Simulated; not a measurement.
Consider Pt.

Input

```
crystal:
  lattice:
    - [0.0, 1.9850550539, 1.9850550539]
    - [1.9850550539, 0.0, 1.9850550539]
    - [1.9850550539, 1.9850550539, 0.0]
  atoms:
    - { symbol: Pt, position: [0.0, 0.0, 0.0] }
basis:
  ecutwfc: 420
kpoints:
  mp_grid: { grid: [28, 28, 28] }
hamiltonian:
  xc: pbe
scf:
  occupations: { method: gaussian, width: 0.15 }
output:
  forces: true
  stress: true
  eigenvalues: true
  write_density: true
  write_potential: true
  elf: true
  volumetric_format: npy
```

Command:

```sh
dft run input.yaml --threads 1 --pin off --max-ram 2560MiB --backend cpu --events-out ev --progress --plain --runs-dir out
```

Below, planes, directions and counts refer to the conventional cell (a = 3.97 Å, b = 3.97 Å, c = 3.97 Å, α = 90.00°, β = 90.00°, γ = 90.00°).

Space group Fm-3m.

These are results of DFT PBE, scalar-relativistic, plane waves, PAW, not measurements.

### Predict the valence pseudo-density and electron localisation function between the atoms.

Pt–Pt (2.81 Å): the density is about 0.35 e/Å³ at the midpoint; the ELF is about 0.30 at the midpoint; no localised pair shows between them.

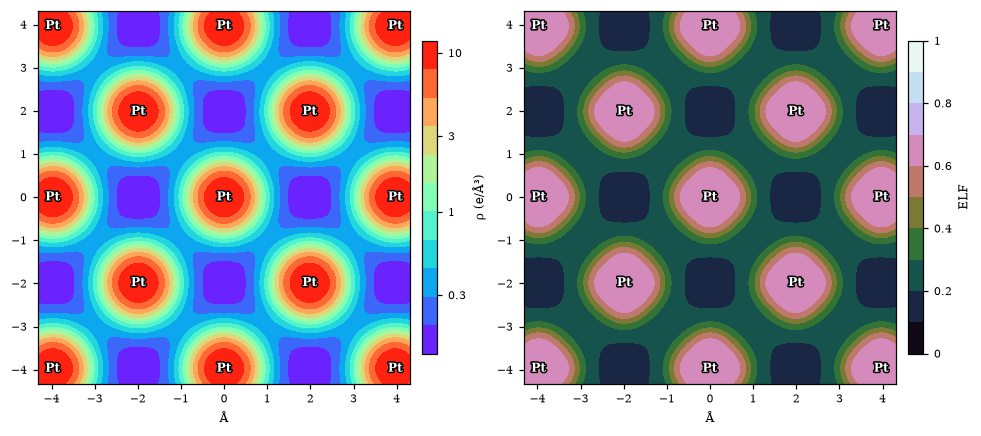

Computed valence pseudo-density and electron localisation function on the (001) plane of the conventional cell, in this order. 
